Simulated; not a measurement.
# SiO2 (P3_121): C_Si, q = 0, part 2 of 2

How does the lattice of SiO2 (P3_121) respond to C_Si at charge 0, and which states lie at the filling edge? The model is a cell of 72 host atoms with 1 Si taken out and 1 C put in.

Plane-wave PAW DFT, r2SCAN; relaxation and single points of a defect supercell.

So far: The starting structure; Relaxation, r2SCAN.

## (3) Single point on the relaxed structure

Level of this step: plane-wave PAW DFT, r2SCAN; single point of a neutral defect supercell on the structure relaxed with r2SCAN; PAW set soft_1.

The relaxed structure is kept and the sampling changed to a 2×2×2 shifted mesh. This run also reports how far each state near the gap is spread.

The sampling is now a 2×2×2 shifted mesh.

The input, q0.point/input.yaml:

```yaml
crystal:
  checkpoint: "../q0.relax.run"
  host: checkpoint
basis:
  ecutwfc: 500
  xc_grid: 2
hamiltonian:
  xc: r2scan
  pseudopotentials: { kind: paw, paw: { folder: soft_1 } }
kpoints:
  mp_grid: { grid: [2, 2, 2], shift: [0.5, 0.5, 0.5] }
scf:
  occupations: { method: fermi_dirac, width: 0.01 }
  max_iter: 100
output:
  forces: true
  eigenvalues: true
  charged_corrections:
    epsilon: [2.49, 2.49, 2.52]
    static_epsilon: [4.64, 4.64, 4.86]
    defect_position: [0.265514, 0.265514, 0.5]
  eigenstates: { localisation: true }
  populations: true
  band_densities: [{ bands: [v1, v1] }, { bands: [c1, c1] }]
  write_density: true
  write_potential: true
  volumetric_format: npy
  elf: true
checkpoint:
  read: "../q0.relax.run"
  write: "../q0.point.run"
  compress: false
  write_wavefunctions: false
  write_every: 100000
```

Command:

```bash
> dft run input.yaml --threads 4 --pin off --max-ram 7536MiB --backend cpu --events-out ev --progress --plain --runs-dir out
```

Numbers of over 12 decimals in the logs are rounded to 6 here.

What it wrote:

```text
[...]
crystal.checkpoint: the structure is that of <dir>, a `relax` run, at its step 8: its result, under r2scan at a charge of 0 e; 72 atoms read, 0 with a starting moment; crystal.structure_sha256 for this input is
[...]
Crystal: 72 atoms, lattice volume = 908.797 Å³
Basis set: ecut = 500 eV, 23025 PW (Γ), exchange–correlation on 144×144×160 points (8 copies of the dense FFT grid, shifted against one another)
Bands: 264, of which v1, the nominal top of the filled ones, is band 192 counted from 1 (191 counted from 0)
Symmetry: 1 space group operations
[...]
k-points: 4 of 8 (time reversal used)
[...]
Stability of the state it starts from, as read at its close in the unpolarized treatment: not read negative (Ritz values of 1 − χ₀K, real part plus size of imaginary part, from 0.95 to 1.2, by its mixing steps under no symmetry)
[...]
SCF iter   4: F=-42327.850051 eV  HF=-42327.850051 eV  |F-HF|=8.14e-9  |Δ(HF+E_count)|=   3.28e-8  Δρ=1.71e-6  dr2=2.33e-8  dr2_τ=1.24e-9  ethr=2.60e-11  ⟨swp⟩=12.8  Hψ=8309  notcnv=0
SCF 1 converged in 4 iterations: F = -42327.850051 eV  dr2 = 2.33e-8
[...]
SCF converged after 4 iterations
Free energy (F): -42327.850051 eV
[...]
Internal energy: -42327.850051 eV  (E = F + TS)
E sigma→0 (E₀):  -42327.850051 eV
Fermi energy:    5.481451 eV
[...]
--- Forces (eV/Å), atoms counted from 1 ---
  atom   1  Si    -0.00160332    -0.00189431    -0.00129862
  atom   2  Si    -0.00468867     0.00225406     0.00162649
  [... 1 atom left out ...]
  atom   4  O      0.00433927    -0.00092894     0.00389730
  [... 4 atoms left out ...]
  atom   9  O      0.00362096    -0.00051041    -0.00412009
  atom  10  C     -0.00107463    -0.00187168    -0.00012145
  [... 1 atom left out ...]
  atom  12  Si     0.00414014    -0.00124656     0.00078856
  [... 1 atom left out ...]
  atom  14  O     -0.00262230     0.00287238     0.00370900
  atom  15  O     -0.00039290     0.00689618     0.00068951
  atom  16  O     -0.00289136     0.00152193    -0.00347758
  [... 13 atoms left out ...]
  atom  30  Si    -0.00239284    -0.00587467    -0.00457713
  [... 7 atoms left out ...]
  atom  38  Si    -0.00373703    -0.00305820     0.00506552
  [... 34 atoms left out ...]
  max |Σ_I F_I| component: 1.25e-3 eV/Å
--- Band table (eV) ---
[...]
[... further k-points left out ...]
--- Löwdin populations: 72 sites ---
  site symbol       q [e]
     0     Si      2.1999
     1     Si      2.2063
  [... 1 atom left out ...]
     3      O      6.5676
  [... 4 atoms left out ...]
     8      O      6.5667
     9      C      3.1432
  [... 1 atom left out ...]
    11     Si      2.2063
  [... 1 atom left out ...]
    13      O      6.5667
    14      O      6.7906
    15      O      6.5676
  [... 13 atoms left out ...]
    29     Si      2.2045
  [... 7 atoms left out ...]
    37     Si      2.2045
  [... 34 atoms left out ...]
  spilling = 0.013445 (of n_electrons = 384.000000)
--- Band densities, each state counted as filled ---
  window                                       electrons  max residual (eV)  cut levels
  bands: [v1, v1]                               2.000000             2.7e-9           0
  bands: [c1, c1]                               2.000000             1.7e-4           0
```

Wall time 83 s (4 threads of Arm Neoverse V2, shared host); peak memory 5.3 GiB.

Under r2SCAN at a 2×2×2 shifted mesh the largest force component on this structure is 0.01 eV/Å.

From eigenstates.tsv, first k-point; energies on the run's zero. The participation number counts the atoms that a state is spread over, of 72; bands count from 0.

```
spin  band  energy (eV)  occupation  participation  largest share on  share
both   186        1.812        2.00           39.9               O14   0.07
both   187        1.835        2.00           34.8               O50   0.06
both   188        1.875        2.00           44.4               O72   0.04
both   189        1.896        2.00           36.4               O27   0.06
both   190        1.924        2.00           28.5               O14   0.09
both   191        2.053        2.00            8.8                O4   0.21
both   192        9.323        0.00           66.6               O54   0.02
both   193        9.966        0.00           56.0               O40   0.03
both   194       10.077        0.00           54.3               O13   0.04
both   195       10.239        0.00           63.3               O67   0.03
both   196       10.669        0.00           58.3               O34   0.03
```

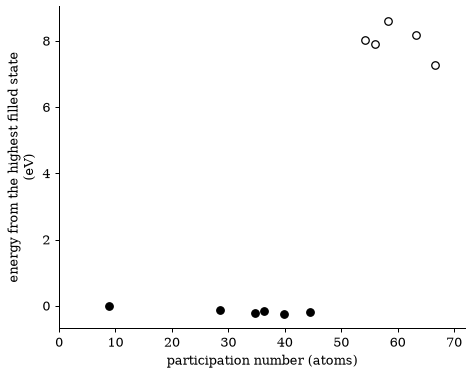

States next to the filling edge at the first k-point: energy against spread. Filled marks are occupied, open marks empty.

Under r2SCAN at the first k-point of a 2×2×2 shifted mesh, the highest filled state is spread over 9 of 72 atoms, and the lowest empty one, 7.27 eV above it, is spread over 67 of 72 atoms.

Valence electrons by atom (Löwdin), nearest atoms first, with the excess over far atoms of the same element, which can also hold differences between inequivalent host sites (the log counts sites from 0):

```
atom  distance from the centre (Å)  electrons  excess
 C10                          0.08      3.143       -
 O14                          1.34      6.567  -0.226
  O9                          1.35      6.567  -0.226
 O16                          1.44      6.568  -0.225
  O4                          1.45      6.568  -0.225
Si30                          2.85      2.205   0.006
Si38                          2.86      2.205   0.006
 Si2                          2.91      2.206   0.008
```

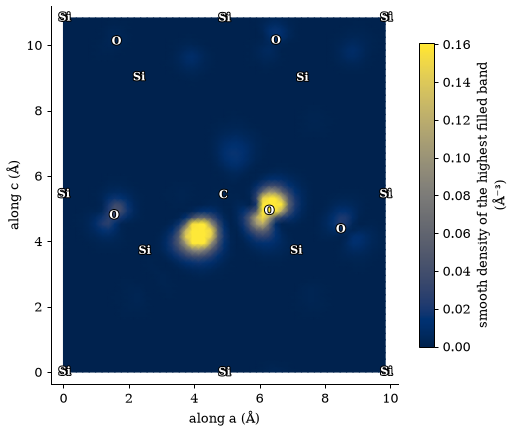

Smooth density of the highest filled band in the ac plane at fractional y = 0.266, through the centre, with atoms of Si and O and C within 0.45 Å of it.

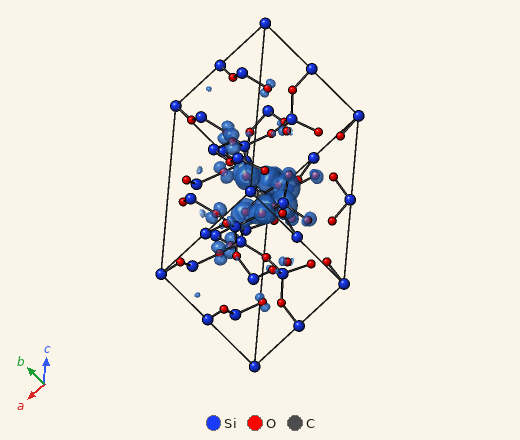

Surface of smooth density of the highest filled band = 0.017 Å⁻³, which holds about 70 % of the integral of its size. Bonds to atoms that aren't drawn are left out.

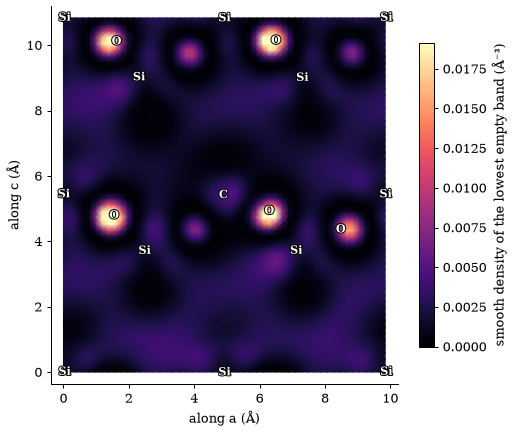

Smooth density of the lowest empty band in the ac plane at fractional y = 0.266, through the centre, with atoms of Si and O and C within 0.45 Å of it.

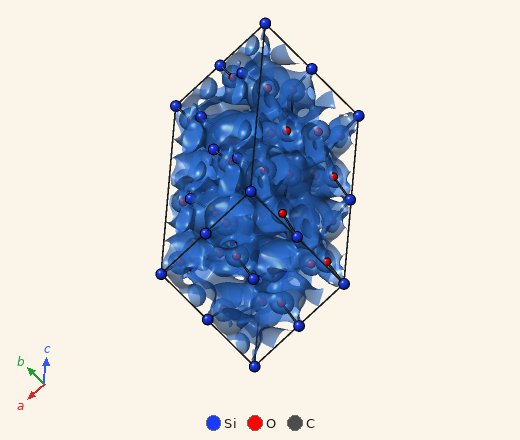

Surface of smooth density of the lowest empty band = 0.0021 Å⁻³, which holds about 70 % of the integral of its size. Bonds to atoms that aren't drawn are left out.

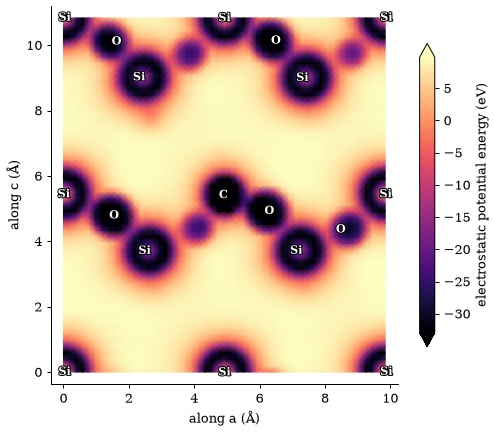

Electrostatic potential energy in the ac plane at fractional y = 0.266, through the centre, with atoms of Si and O and C within 0.45 Å of it. With pseudopotentials it is smooth inside the atoms' cores, unlike the true potential.

## (4) Results

```
charge                                                                 : 0
total moment                                                           : none, the run has no spin polarisation
energy gained in the first finished relaxation of this state as set up : 6.13 eV, from the randomly displaced start
largest displacement from the ideal sites                              : 0.28 Å
neighbours of C10                                                      : O 1.39, O 1.39, O 1.39, O 1.39, Si 2.87, Si 2.87, Si 2.88, Si 2.88 Å
move of C10 off its site                                               : 0.09 Å
highest filled state at the first k-point                              : spread over 9 of 72 atoms
lowest empty state at the first k-point                                : 7.27 eV above it, spread over 67 of 72 atoms
```

**Reading.** At charge 0 the cell relaxes by 6.13 eV from its start (a figure that depends in part on that start) in its first finished relaxation; after the last one (r2SCAN) atoms stand up to 0.28 Å from the ideal sites; at the first k-point the highest filled state is spread over 9 of 72 atoms and the lowest empty one lies 7.27 eV above it. The energy fell by 6.130 eV from the randomly displaced start; against the sites as typed, O9 ends farthest off, by 0.28 Å, once the mean shift is taken out. What this leaves open: r2SCAN makes the gap too small and tends to spread out bound carriers.

[Logs are printed without paths, hosts, clocks, repeated set-up lines and the standing remarks that a program may print on its own settings, such as how far it seeks lower states.]

[Hosts, paths, dates, database ids (printed as entryN), source tags and the programs' standing remarks are cut or masked in the printed files.]

[A defect's name tells the site on which it was built; relaxed atoms can leave that site.]

[For some hosts the program warned that the k-mesh of the response run may be too coarse for force constants and the static dielectric constant; such warnings are not shown here.]
